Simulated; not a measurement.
# C₂H₉InS: single points with varied inputs

How do the results and run time of C₂H₉InS respond when the settings are drawn wide?

Computed with an electronic-structure code, Gaussian basis. Level: the settings change from run to run.

## 1. The relaxed structure

An earlier PBE0-D4 in a triple-zeta def2 set relaxation fixed the geometry. In takes a core potential in def2 sets; no spin-orbit term is included.

SMILES `C[S+](C)[InH3-]`, 13 atoms, charge 0, spin multiplicity 1.

Atoms are counted from 1 here; the program's logs count them from 0.

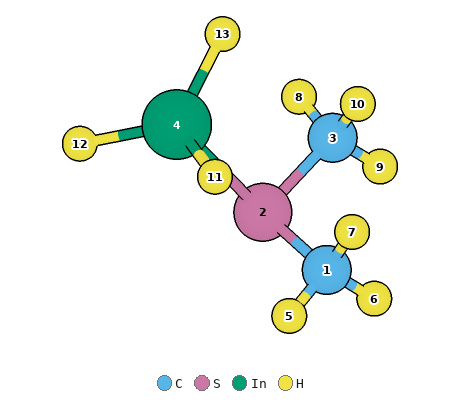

The structure; carbon blue, sulfur pink, indium teal, hydrogen yellow; atoms are numbered from 1 in the order of the file.

## 2. revPBE0/def2-mTZVP

Set apart from the defaults: atoms shaken by 0.03 Å, finite nuclei, the search for lower states set to full.

File in.yaml:

```yaml
crystal:
  periodic: [false, false, false]
  atoms:
    - {symbol: C, position_ang: [-0.516219, 1.595706, -0.558001]}
    - {symbol: S, position_ang: [-0.688333, 0.327584, 0.719266]}
    - {symbol: C, position_ang: [0.972664, 0.265648, 1.433319]}
    - {symbol: In, position_ang: [-0.584796, -1.963444, -0.871976]}
    - {symbol: H, position_ang: [-1.398894, 1.577363, -1.089131]}
    - {symbol: H, position_ang: [-0.293929, 2.545523, -0.045011]}
    - {symbol: H, position_ang: [0.319212, 1.365750, -1.255121]}
    - {symbol: H, position_ang: [0.909892, -0.570123, 2.182589]}
    - {symbol: H, position_ang: [1.107922, 1.224894, 1.868435]}
    - {symbol: H, position_ang: [1.704428, 0.062899, 0.664923]}
    - {symbol: H, position_ang: [-0.622119, -1.084506, -2.415432]}
    - {symbol: H, position_ang: [-2.036996, -2.785280, -0.297483]}
    - {symbol: H, position_ang: [0.956794, -2.458148, -0.220850]}
basis:
  gaussian: {orbitals: def2-mTZVP, nuclear_model: gaussian}
hamiltonian: {xc: {name: revPBE0}}
scf: {lower_state_search: full}
output: {forces: true}
```

Run with:

```sh
$ dft run in.yaml --threads 4 --pin off --events-out ev --progress --plain --max-ram 10444MiB
```

The program printed, shortened:

```text
Functional definition: revPBE0
  name "revPBE0"
  cite "Zhang & Yang, Phys. Rev. Lett. 80, 890 (1998) doi:10.1103/PhysRevLett.80.890"
  cite "Adamo & Barone, J. Chem. Phys. 110, 6158 (1999) doi:10.1063/1.478522"
  cite "Perdew, Burke & Ernzerhof, Phys. Rev. Lett. 77, 3865 (1996) doi:10.1103/PhysRevLett.77.3865"
[...]
1306 factors; integrals over basis functions are off by at most 1.0e-3 eV
[...]
mean field -18228.29410278 eV, -669.8774526957 hartree, gradient 1.9e-5 eV, S^2 0.000000; 0 other end points of the search recorded, 0 dependent functions left out
[...]
reference -18228.29416387 eV, -669.8774549407 hartree; 29, 29 occupied and 94, 94 virtual orbitals, 1306 factors
Total energy: -18228.29416387 eV, -669.8774549407 hartree
Atom 0 at    -0.516219     1.595706    -0.558001 Å, force     2.972112     0.134588     1.076373 eV/Å
Atom 1 at    -0.688333     0.327584     0.719266 Å, force    -0.457240    -0.609334    -0.245346 eV/Å
Atom 2 at     0.972664     0.265648     1.433319 Å, force    -0.835199    -1.202373     0.228312 eV/Å
Atom 3 at    -0.584796    -1.963444    -0.871976 Å, force    -0.330773    -0.039828    -0.120154 eV/Å
Atom 4 at    -1.398894     1.577363    -1.089131 Å, force    -2.028149     0.373549    -1.155866 eV/Å
Atom 5 at    -0.293929     2.545523    -0.045011 Å, force    -0.393819    -0.120566    -0.458270 eV/Å
Atom 6 at     0.319212     1.365750    -1.255121 Å, force    -0.508001     0.046634     0.428615 eV/Å
Atom 7 at     0.909892    -0.570123     2.182589 Å, force     0.421241     0.966921    -0.604551 eV/Å
Atom 8 at     1.107922     1.224894     1.868435 Å, force     0.586848     0.679096     0.773500 eV/Å
Atom 9 at     1.704428     0.062899     0.664923 Å, force     0.300156    -0.177621    -0.042081 eV/Å
Atom 10 at    -0.622119    -1.084506    -2.415432 Å, force     0.008515    -0.159154     0.278798 eV/Å
Atom 11 at    -2.036996    -2.785280    -0.297483 Å, force     0.214755     0.123593    -0.128602 eV/Å
Atom 12 at     0.956794    -2.458148    -0.220850 Å, force     0.049555    -0.015505    -0.030728 eV/Å
Dipole moment:     0.324299     0.773272     0.280049 e Å
```

It took 1.1 s on 4 threads of AMD EPYC 9R45, shared host.

Largest force 3.164 eV/Å, dipole 4.25 D.

## 3. HSE06/def2-SVPD

This run has coordinates scaled by 1.12, D3(BJ) with three-body dispersion.

File in.yaml:

```yaml
crystal:
  periodic: [false, false, false]
  atoms:
    - {symbol: C, position_ang: [-0.523104, 1.750170, -0.629383]}
    - {symbol: S, position_ang: [-0.771219, 0.320565, 0.763457]}
    - {symbol: C, position_ang: [1.059822, 0.295262, 1.595308]}
    - {symbol: In, position_ang: [-0.653744, -2.210997, -0.977405]}
    - {symbol: H, position_ang: [-1.567670, 1.822755, -1.255963]}
    - {symbol: H, position_ang: [-0.297350, 2.821768, -0.088549]}
    - {symbol: H, position_ang: [0.377851, 1.452761, -1.397535]}
    - {symbol: H, position_ang: [1.058031, -0.590288, 2.434840]}
    - {symbol: H, position_ang: [1.285274, 1.367462, 2.135073]}
    - {symbol: H, position_ang: [1.910999, 0.042832, 0.757454]}
    - {symbol: H, position_ang: [-0.659101, -1.221684, -2.653752]}
    - {symbol: H, position_ang: [-2.265629, -3.110240, -0.396329]}
    - {symbol: H, position_ang: [1.068687, -2.779454, -0.270753]}
basis:
  gaussian: {orbitals: def2-SVPD}
hamiltonian: {xc: {name: HSE06}, dispersion: d3bjatm}
output: {forces: true}
```

Launched as before.

The program printed, shortened:

```text
Functional definition: HSE06
  name "HSE06"
  cite "Heyd, Scuseria & Ernzerhof, J. Chem. Phys. 118, 8207 (2003) doi:10.1063/1.1564060"
  cite "Krukau, Vydrov, Izmaylov & Scuseria, J. Chem. Phys. 125, 224106 (2006) doi:10.1063/1.2404663"
  cite "Heyd & Scuseria, J. Chem. Phys. 120, 7274 (2004) doi:10.1063/1.1668634"
  cite "Ernzerhof & Perdew, J. Chem. Phys. 109, 3313 (1998) doi:10.1063/1.476928"
  cite "Perdew, Burke & Ernzerhof, Phys. Rev. Lett. 77, 3865 (1996) doi:10.1103/PhysRevLett.77.3865"
  parent pbe
[...]
  # The whole range is PBE's own exchange, as in plane waves. The composition of these papers is wPBEh.
[...]
1798 factors; integrals over basis functions are off by at most 6.8e-4 eV
233 factors; integrals over basis functions are off by at most 5.6e-7 eV
[...]
Atom 3 at    -0.653744    -2.210997    -0.977405 Å, force     0.115989    -0.058054    -0.121173 eV/Å
Atom 4 at    -1.567670     1.822755    -1.255963 Å, force     2.544285    -0.315565     1.671588 eV/Å
Atom 5 at    -0.297350     2.821768    -0.088549 Å, force    -0.556465    -2.760882    -1.225480 eV/Å
Atom 6 at     0.377851     1.452761    -1.397535 Å, force    -2.229138     0.618600     2.012517 eV/Å
Atom 7 at     1.058031    -0.590288     2.434840 Å, force    -0.169563     2.177908    -2.143540 eV/Å
Atom 8 at     1.285274     1.367462     2.135073 Å, force    -0.692373    -2.636699    -1.415025 eV/Å
Atom 9 at     1.910999     0.042832     0.757454 Å, force    -2.244778     0.634626     1.989919 eV/Å
Atom 10 at    -0.659101    -1.221684    -2.653752 Å, force    -0.004564    -0.759153     1.386539 eV/Å
Atom 11 at    -2.265629    -3.110240    -0.396329 Å, force     1.330698     0.797862    -0.443324 eV/Å
Atom 12 at     1.068687    -2.779454    -0.270753 Å, force    -1.399701     0.498973    -0.538278 eV/Å
Dipole moment:     0.309585     0.745697     0.267867 e Å
```

Run time: 1.9 s. Hardware: 4 threads of AMD EPYC 9R45, shared host; peak memory 0.58 GiB.

Largest force 3.164 eV/Å, dipole 4.09 D.

## 4. rPW86-PBE/def2-TZVP

Options: charge +1, multiplicity 2.

File in.yaml:

```yaml
crystal:
  periodic: [false, false, false]
  atoms:
    - {symbol: C, position_ang: [-0.467057, 1.562652, -0.561949]}
    - {symbol: S, position_ang: [-0.688589, 0.286219, 0.681658]}
    - {symbol: C, position_ang: [0.946270, 0.263627, 1.424382]}
    - {symbol: In, position_ang: [-0.583700, -1.974104, -0.872683]}
    - {symbol: H, position_ang: [-1.399706, 1.627460, -1.121396]}
    - {symbol: H, position_ang: [-0.265491, 2.519435, -0.079062]}
    - {symbol: H, position_ang: [0.337367, 1.297108, -1.247799]}
    - {symbol: H, position_ang: [0.944671, -0.527043, 2.173965]}
    - {symbol: H, position_ang: [1.147566, 1.220948, 1.906315]}
    - {symbol: H, position_ang: [1.706249, 0.038243, 0.676299]}
    - {symbol: H, position_ang: [-0.588483, -1.090790, -2.369422]}
    - {symbol: H, position_ang: [-2.022883, -2.777000, -0.353865]}
    - {symbol: H, position_ang: [0.954185, -2.481655, -0.241744]}
basis:
  gaussian: {orbitals: def2-TZVP}
total_charge: 1
magnetization: {spin_polarized: true, initial_magnetization: 1}
hamiltonian: {xc: {name: rPW86-PBE}}
output: {forces: true}
```

Launched as before.

The program printed, shortened:

```text
Functional definition: rPW86-PBE
  name "rPW86-PBE"
  cite "Murray, Lee & Langreth, J. Chem. Theory Comput. 5, 2754 (2009) doi:10.1021/ct900365q"
  cite "Perdew, Burke & Ernzerhof, Phys. Rev. Lett. 77, 3865 (1996) doi:10.1103/PhysRevLett.77.3865"
  parent pbe
[...]
1405 factors; their error is unknown
[...]
mean field -18242.49113107 eV, -670.3991838623 hartree, gradient 2.7e-5 eV, S^2 0.753996; 4 other end points of the search recorded, 0 dependent functions left out
[...]
reference -18242.49126833 eV, -670.3991889063 hartree; 29, 28 occupied and 174, 175 virtual orbitals, 1405 factors
Total energy: -18242.49126833 eV, -670.3991889063 hartree
Atom 0 at    -0.467057     1.562652    -0.561949 Å, force    -0.351126     0.394491    -0.226146 eV/Å
Atom 1 at    -0.688589     0.286219     0.681658 Å, force     0.493083    -0.066108    -0.397183 eV/Å
[...]
Atom 3 at    -0.583700    -1.974104    -0.872683 Å, force     0.279387    -0.207615    -0.339800 eV/Å
Atom 4 at    -1.399706     1.627460    -1.121396 Å, force    -0.135924     0.059471    -0.068644 eV/Å
Atom 5 at    -0.265491     2.519435    -0.079062 Å, force     0.056509     0.111852     0.092410 eV/Å
Atom 6 at     0.337367     1.297108    -1.247799 Å, force     0.163817     0.001409     0.043554 eV/Å
Atom 7 at     0.944671    -0.527043     2.173965 Å, force     0.014147    -0.078657     0.142393 eV/Å
Atom 8 at     1.147566     1.220948     1.906315 Å, force     0.012557     0.152453     0.030972 eV/Å
Atom 9 at     1.706249     0.038243     0.676299 Å, force     0.046854     0.109536    -0.120314 eV/Å
Atom 10 at    -0.588483    -1.090790    -2.369422 Å, force    -0.457140     0.231790    -0.139144 eV/Å
Atom 11 at    -2.022883    -2.777000    -0.353865 Å, force    -0.314878    -0.420312    -0.046652 eV/Å
Atom 12 at     0.954185    -2.481655    -0.241744 Å, force     0.004003    -0.184509     0.497164 eV/Å
Dipole moment:     0.257453     0.796463     0.338621 e Å
```

Run time: 10 s. Hardware: 4 threads of AMD EPYC 9R45, shared host; peak memory 0.75 GiB.

Largest force 0.637 eV/Å, ⟨S²⟩ 0.754.

## 5. wPBEh/def2-SVPD

in.yaml: that of step 4 with these lines changed.

```diff
@@ -17,6 +17,4 @@
 basis:
-  gaussian: {orbitals: def2-TZVP}
-total_charge: 1
-magnetization: {spin_polarized: true, initial_magnetization: 1}
-hamiltonian: {xc: {name: rPW86-PBE}}
+  gaussian: {orbitals: def2-SVPD}
+hamiltonian: {xc: {name: wPBEh}}
 output: {forces: true}
```

Same command.

The program printed, shortened:

```text
Functional definition: wPBEh
  name "wPBEh"
  cite "Heyd, Scuseria & Ernzerhof, J. Chem. Phys. 118, 8207 (2003) doi:10.1063/1.1564060"
  cite "Krukau, Vydrov, Izmaylov & Scuseria, J. Chem. Phys. 125, 224106 (2006) doi:10.1063/1.2404663"
  cite "Heyd & Scuseria, J. Chem. Phys. 120, 7274 (2004) doi:10.1063/1.1668634"
  cite "Ernzerhof & Perdew, J. Chem. Phys. 109, 3313 (1998) doi:10.1063/1.476928"
  cite "Perdew, Burke & Ernzerhof, Phys. Rev. Lett. 77, 3865 (1996) doi:10.1103/PhysRevLett.77.3865"
  parent pbe
[...]
1786 factors; integrals over basis functions are off by at most 1.1e-3 eV
226 factors; integrals over basis functions are off by at most 4.5e-7 eV
[...]
mean field -18218.53042751 eV, -669.5186442474 hartree, gradient 5.7e-5 eV, S^2 0.000000; 0 other end points of the search recorded, 0 dependent functions left out
[...]
Atom 3 at    -0.583700    -1.974104    -0.872683 Å, force    -0.007940    -0.078684    -0.045795 eV/Å
Atom 4 at    -1.399706     1.627460    -1.121396 Å, force    -0.209134     0.029136    -0.144051 eV/Å
Atom 5 at    -0.265491     2.519435    -0.079062 Å, force     0.050954     0.236069     0.097217 eV/Å
Atom 6 at     0.337367     1.297108    -1.247799 Å, force     0.199463    -0.049168    -0.181885 eV/Å
Atom 7 at     0.944671    -0.527043     2.173965 Å, force     0.020227    -0.181746     0.178639 eV/Å
Atom 8 at     1.147566     1.220948     1.906315 Å, force     0.066374     0.221956     0.118817 eV/Å
Atom 9 at     1.706249     0.038243     0.676299 Å, force     0.205252    -0.054653    -0.173611 eV/Å
Atom 10 at    -0.588483    -1.090790    -2.369422 Å, force    -0.001507     0.042877    -0.067059 eV/Å
Atom 11 at    -2.022883    -2.777000    -0.353865 Å, force    -0.069074    -0.039111     0.024817 eV/Å
Atom 12 at     0.954185    -2.481655    -0.241744 Å, force     0.070040    -0.021231     0.030996 eV/Å
Dipole moment:     0.296693     0.783100     0.301529 e Å
```

Run time: 1.9 s. Hardware: 4 threads of AMD EPYC 9R45, shared host; peak memory 0.59 GiB.

Largest force 0.275 eV/Å, dipole 4.28 D.

[end of part 1 of 2]
